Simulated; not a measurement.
# H_i (antibonding, by C) (+1) in a 108-atom cell of SiC (P6_3mc), part 2 of 2

One charge state (+1) of a hydrogen interstitial in SiC (P6_3mc), run in a cell of 108 host atoms with 1 H put in.

Plane-wave PAW DFT, r2SCAN; relaxation and single points of a defect supercell at fixed charge in a uniform background.

So far: The starting structure; Relaxing the atoms, r2SCAN.

### Step 2. Relaxing the atoms, r2SCAN (continued)

Level of this step: plane-wave PAW DFT, r2SCAN; relaxation of all atoms of a defect supercell at fixed charge in a uniform background; PAW set soft_1.

Relaxation path:

| step | energy less that of the first step (eV) | largest force component (eV/Å) |
| --- | --- | --- |
| 1 | 0.0000 | 5.6058 |
| 2 | -4.0556 | 2.2085 |
| 3 | -5.2930 | 0.2245 |
| 4 | -5.3189 | 0.0712 |
| 5 | -5.3203 | 0.0461 |
| 6 | -5.3205 | 0.0327 |
| 7 | -5.3208 | 0.0266 |
| 8 | -5.3214 | 0.0286 |
| 9 | -5.3079 | 0.3169 |
| 10 | -5.3218 | 0.0109 |
| 11 | -5.3220 | 0.0101 |

Relaxation step 9 was tried and not accepted.

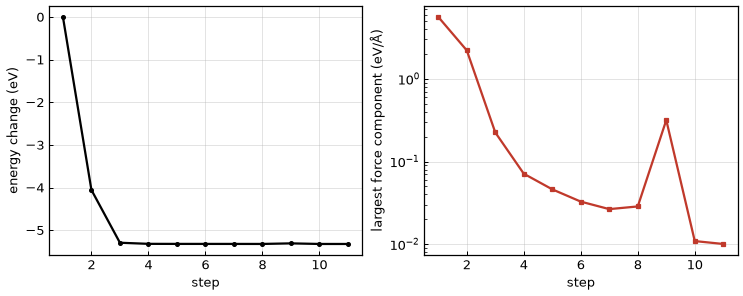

Energy and largest force along the relaxation.

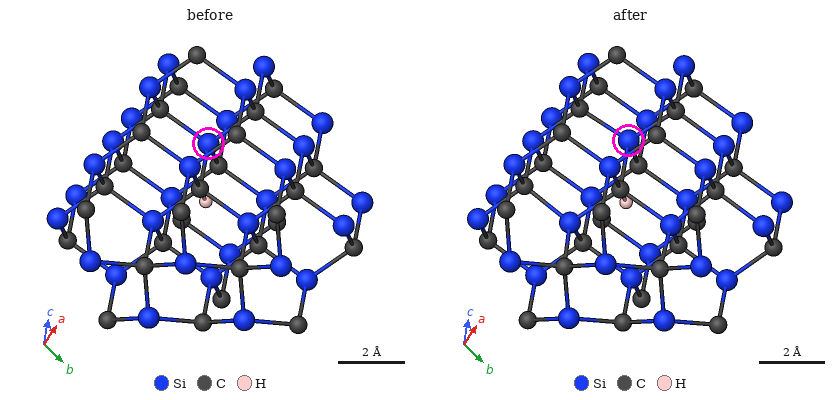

Before and after: the atoms that start within 5 Å of the centre. Si51, which moves most, is ringed if it is among them.

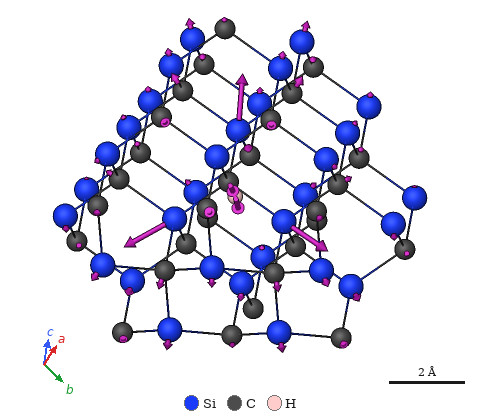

Displacements in the relaxation from the typed sites near the centre, exaggerated, the mean shift taken out; the longest in the cell stands for 0.11 Å.

The atoms that moved most (Å, from the sites as typed, ahead of the random displacement, the mean shift of all atoms taken out):

| atom | dx | dy | dz | length |
| --- | --- | --- | --- | --- |
| Si51 | 0.045 | -0.025 | 0.099 | 0.111 |
| Si53 | -0.062 | -0.071 | -0.058 | 0.111 |
| Si101 | 0.029 | 0.088 | -0.056 | 0.108 |
| H109 | -0.082 | 0.036 | 0.037 | 0.097 |
| C59 | -0.049 | 0.030 | 0.019 | 0.060 |
| C92 | -0.027 | 0.015 | 0.016 | 0.035 |
| C93 | 0.027 | 0.003 | 0.014 | 0.031 |
| C45 | 0.012 | -0.024 | 0.014 | 0.030 |

The largest force component ends at 0.0101 eV/Å, within the tolerance of 0.02 eV/Å. The energy fell by 5.32 eV, counted from the randomly displaced start.

Neighbours of H109 at the end:

| atom | distance (Å) |
| --- | --- |
| C59 | 1.103 |
| Si53 | 1.914 |
| Si51 | 1.916 |
| Si101 | 1.928 |
| C57 | 2.132 |
| C23 | 2.144 |
| C71 | 2.157 |
| Si15 | 2.553 |
| Si63 | 2.564 |
| Si65 | 2.574 |

### Step 3. Levels and charges at this geometry

The relaxed structure is kept and the sampling changed to a 2×2×2 shifted mesh. This run also reports how far each state near the gap is spread.

The sampling is now a 2×2×2 shifted mesh.

Contents of qp1.point/input.yaml:

```yaml
crystal:
  checkpoint: "../qp1.relax.run"
  host: checkpoint
total_charge: 1
basis:
  ecutwfc: 500
  xc_grid: 2
hamiltonian:
  xc: r2scan
  pseudopotentials: { kind: paw, paw: { folder: soft_1 } }
kpoints:
  mp_grid: { grid: [2, 2, 2], shift: [0.5, 0.5, 0.5] }
scf:
  occupations: { method: fermi_dirac, width: 0.01 }
  max_iter: 80
output:
  forces: true
  eigenvalues: true
  charged_corrections:
    epsilon: [7.09, 7.09, 7.35]
    static_epsilon: [10.43, 10.43, 10.95]
    defect_position: [0.490717, 0.509283, 0.565909]
  eigenstates: { localisation: true }
  populations: true
  band_densities: [{ bands: [v1, v1] }, { bands: [c1, c1] }]
  write_density: true
  write_potential: true
  volumetric_format: npy
checkpoint:
  read: "../qp1.relax.run"
  write: "../qp1.point.run"
  compress: false
  write_wavefunctions: false
  write_every: 100000
```

The run is started by

```bash
dft run input.yaml --threads 8 --pin off --max-ram 15073MiB --backend cpu --events-out ev --progress --plain --runs-dir out
```

Numbers of over 12 decimals in the logs are rounded to 6 here.

What it wrote:

```text
[...]
crystal.checkpoint: the structure is that of <dir>, a `relax` run, at its step 11: its result, under r2scan at a charge of 1 e; 109 atoms read, 0 with a starting moment; crystal.structure_sha256 for this input is
[...]
Crystal: 109 atoms, lattice volume = 1018.630 Å³
Basis set: ecut = 500 eV, 25889 PW (Γ), exchange–correlation on 144×144×216 points (8 copies of the dense FFT grid, shifted against one another)
Bands: 325, of which v1, the nominal top of the filled ones, is band 216 counted from 1 (215 counted from 0)
Symmetry: 1 space group operations
[...]
k-points: 4 of 8 (time reversal used)
[...]
SCF iter   6: F=-48150.275242 eV  HF=-48150.275242 eV  |F-HF|=8.01e-9  |Δ(HF+E_count)|=   1.45e-8  Δρ=1.26e-6  dr2=1.95e-8  dr2_τ=1.94e-9  ethr=2.31e-11  ⟨swp⟩=16.0  Hψ=10817  notcnv=0
SCF 1 converged in 6 iterations: F = -48150.275242 eV  dr2 = 1.95e-8
[...]
SCF converged after 6 iterations
Free energy (F): -48150.275242 eV
[...]
Internal energy: -48150.275242 eV  (E = F + TS)
E sigma→0 (E₀):  -48150.275242 eV
Fermi energy:    11.903057 eV
[...]
--- Forces (eV/Å), atoms counted from 1 ---
  atom   1  Si     0.05422123    -0.02961097     0.04104549
  atom   2  Si    -0.05168628     0.03349565     0.04638424
  [... 12 atoms left out ...]
  atom  15  Si     0.04716022    -0.03124481     0.04101696
  [... 7 atoms left out ...]
  atom  23  C     -0.01964872     0.00599219    -0.02939570
  [... 27 atoms left out ...]
  atom  51  Si     0.04866136    -0.02892678     0.05098772
  [... 1 atom left out ...]
  atom  53  Si     0.07248422     0.02396586     0.04025954
  [... 3 atoms left out ...]
  atom  57  C     -0.04682968     0.02964417    -0.05499221
  [... 1 atom left out ...]
  atom  59  C     -0.13630432     0.07502837    -0.02817834
  [... 3 atoms left out ...]
  atom  63  Si     0.05175481    -0.02505405     0.04130612
  [... 7 atoms left out ...]
  atom  71  C     -0.01935865     0.00684860    -0.03021837
  [... 29 atoms left out ...]
  atom 101  Si     0.02298158    -0.06408480     0.03523891
  [... 7 atoms left out ...]
  atom 109  H      0.04804418    -0.02859850     0.03087049
  max |Σ_I F_I| component: 8.34e-2 eV/Å
[...]
F Makov-Payne    = n/a  (the rows are of the electrons' constant alone; dft place-levels tells what screens the charge)
[...]
--- Band table (eV) ---
[...]
[... further k-points left out ...]
--- Löwdin populations: 109 sites ---
  site symbol       q [e]
     0     Si      2.8643
     1     Si      2.8647
  [... 12 atoms left out ...]
    14     Si      2.8940
  [... 7 atoms left out ...]
    22      C      5.0277
  [... 27 atoms left out ...]
    50     Si      2.8574
  [... 1 atom left out ...]
    52     Si      2.8582
  [... 3 atoms left out ...]
    56      C      5.0289
  [... 1 atom left out ...]
    58      C      5.0003
  [... 3 atoms left out ...]
    62     Si      2.8938
  [... 7 atoms left out ...]
    70      C      5.0278
  [... 29 atoms left out ...]
   100     Si      2.8595
  [... 7 atoms left out ...]
   108      H      0.6928
  spilling = 0.010589 (of n_electrons = 432.000000)
--- Band densities, each state counted as filled ---
  window                                       electrons  max residual (eV)  cut levels
  bands: [v1, v1]                               2.000000             2.5e-9           0
  bands: [c1, c1]                               2.000000             3.7e-4           0
```

It took 2.7 min on 8 threads of Arm Neoverse N1, shared host; peak memory 7.5 GiB; 21 min of CPU time.

Under r2SCAN at a 2×2×2 shifted mesh the largest force component on this structure is 0.14 eV/Å, so it isn't at rest in these settings.

States next to the filling edge at the first k-point, on the run's own zero (eigenstates.tsv). The participation number counts the atoms that a state is spread over, of 109; bands count from 0.

| spin | band | energy (eV) | occupation | participation | largest share on | share |
| --- | --- | --- | --- | --- | --- | --- |
| both | 210 | 9.893 | 2.00 | 67.9 | C48 | 0.03 |
| both | 211 | 9.989 | 2.00 | 70.7 | C68 | 0.03 |
| both | 212 | 10.119 | 2.00 | 80.0 | C7 | 0.02 |
| both | 213 | 10.149 | 2.00 | 72.9 | C24 | 0.03 |
| both | 214 | 10.215 | 2.00 | 70.1 | C91 | 0.03 |
| both | 215 | 10.373 | 2.00 | 73.7 | C36 | 0.02 |
| both | 216 | 13.411 | 0.00 | 81.2 | Si51 | 0.03 |
| both | 217 | 13.464 | 0.00 | 90.5 | Si89 | 0.02 |
| both | 218 | 13.798 | 0.00 | 87.9 | Si16 | 0.02 |
| both | 219 | 13.838 | 0.00 | 84.6 | Si52 | 0.02 |
| both | 220 | 14.050 | 0.00 | 101.6 | Si89 | 0.02 |

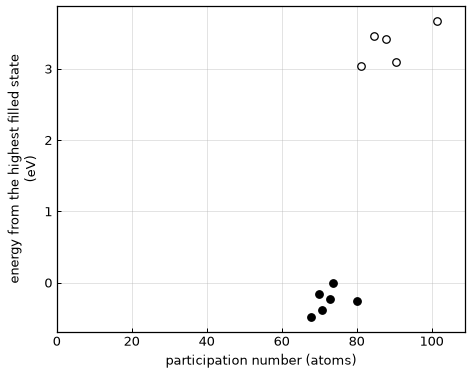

States next to the filling edge at the first k-point: energy against spread. Filled marks are occupied, open marks empty.

Under r2SCAN at the first k-point of a 2×2×2 shifted mesh, the highest filled state is spread over 74 of 109 atoms, and the lowest empty one, 3.04 eV above it, is spread over 81 of 109 atoms.

Löwdin populations of the atoms near the centre, and their excess over far atoms of the same element, which can also hold differences between inequivalent host sites (the log counts sites from 0):

| atom | distance from the centre (Å) | electrons | excess |
| --- | --- | --- | --- |
| H109 | 0.10 | 0.693 | - |
| C59 | 1.01 | 5.000 | -0.028 |
| Si53 | 1.89 | 2.858 | -0.017 |
| Si101 | 1.89 | 2.860 | -0.016 |
| Si51 | 1.90 | 2.857 | -0.018 |
| C57 | 2.20 | 5.029 | 0.000 |
| C23 | 2.20 | 5.028 | -0.001 |
| C71 | 2.21 | 5.028 | -0.001 |

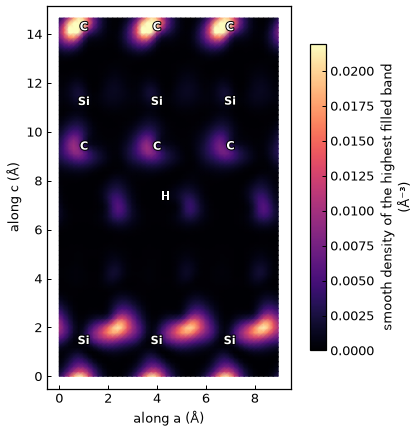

Smooth density of the highest filled band in the ac plane at fractional y = 0.509, through the centre, with atoms of Si and C and H within 0.45 Å of it.

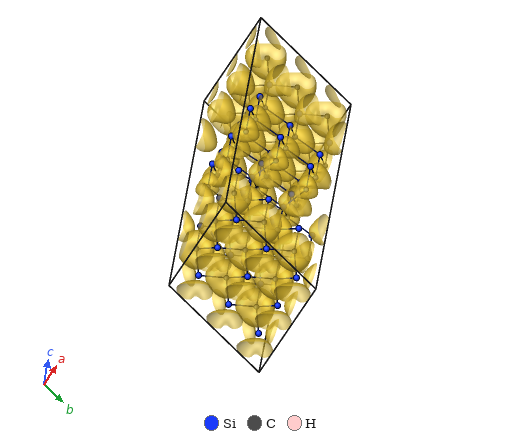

Surface of smooth density of the highest filled band = 0.0031 Å⁻³, which holds about 70 % of the integral of its size. H lies hidden behind other atoms in this view.

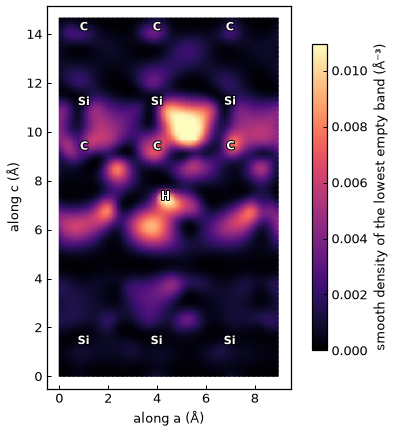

Smooth density of the lowest empty band in the ac plane at fractional y = 0.509, through the centre, with atoms of Si and C and H within 0.45 Å of it.

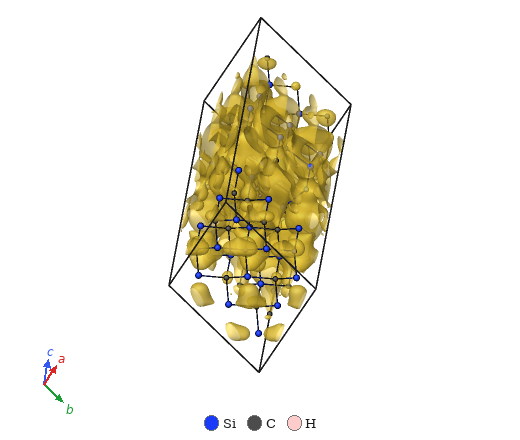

Surface of smooth density of the lowest empty band = 0.0021 Å⁻³, which holds about 70 % of the integral of its size. H lies hidden behind other atoms in this view.

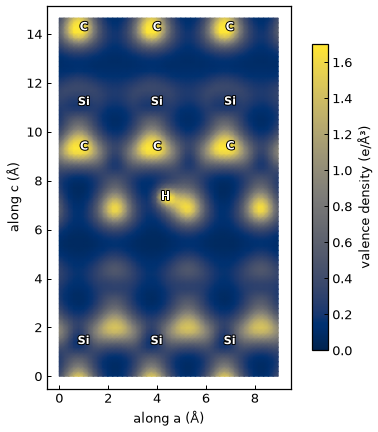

Valence density in the ac plane at fractional y = 0.509, through the centre, with atoms of Si and C and H within 0.45 Å of it. It is the smooth field of the valence electrons, not physical close to the nuclei.

From the caveats of place-levels on the r2SCAN run of this state at a 2×2×2 shifted mesh, each cut to its opening words:

- charge +1: how wide its charge is, is not read beside other atoms or cores, and a band state would take no correction

### Step 4. Outcome

* charge: +1
* total moment: none, the run has no spin polarisation
* energy gained in the first finished relaxation of this state as set up: 5.32 eV, from the start as set up
* largest displacement from the places given at the start: 0.11 Å
* neighbours of H109: C 1.10, Si 1.91, Si 1.92, Si 1.93, C 2.13, C 2.14, C 2.16 Å
* highest filled state at the first k-point: spread over 74 of 109 atoms
* lowest empty state at the first k-point: 3.04 eV above it, spread over 81 of 109 atoms

What this shows: At charge +1 the cell relaxes by 5.32 eV from its start (a figure that depends in part on that start) in its first finished relaxation; after the last one (r2SCAN) atoms stand up to 0.11 Å from the places given at the start; at the first k-point the highest filled state is spread over 74 of 109 atoms and the lowest empty one lies 3.04 eV above it. place-levels (r2SCAN) holds charge +1 at 0 μB, and puts (+1/0) at 2.41 eV (with band filling) (no change of the lowest state) above the valence top, with a gap of 2.36 eV. The energy fell by 5.322 eV from the randomly displaced start; against the sites as typed, Si51 ends farthest off, by 0.11 Å, once the mean shift is taken out. Against a neutral run at the same places, place-levels reads the difference in charge as wide (3.49 Å where it is widest against the cell, wide from 1.34 Å); the carrier so read can be that of either run. Keep in mind: the images are only 9.0 Å apart; r2SCAN makes the gap too small and tends to spread out bound carriers; force components of up to 0.14 eV/Å remain in a run at the final settings.

[Logs are printed without paths, hosts, clocks, repeated set-up lines and the standing remarks that a program may print on its own settings, such as how far it seeks lower states.]

[Hosts, paths, dates, database ids (printed as entryN), source tags and the programs' standing remarks are cut or masked in the printed files.]

[A defect's name tells the site on which it was built; relaxed atoms can leave that site.]

[For some hosts the program warned that the k-mesh of the response run may be too coarse for force constants and the static dielectric constant; such warnings are not shown here.]
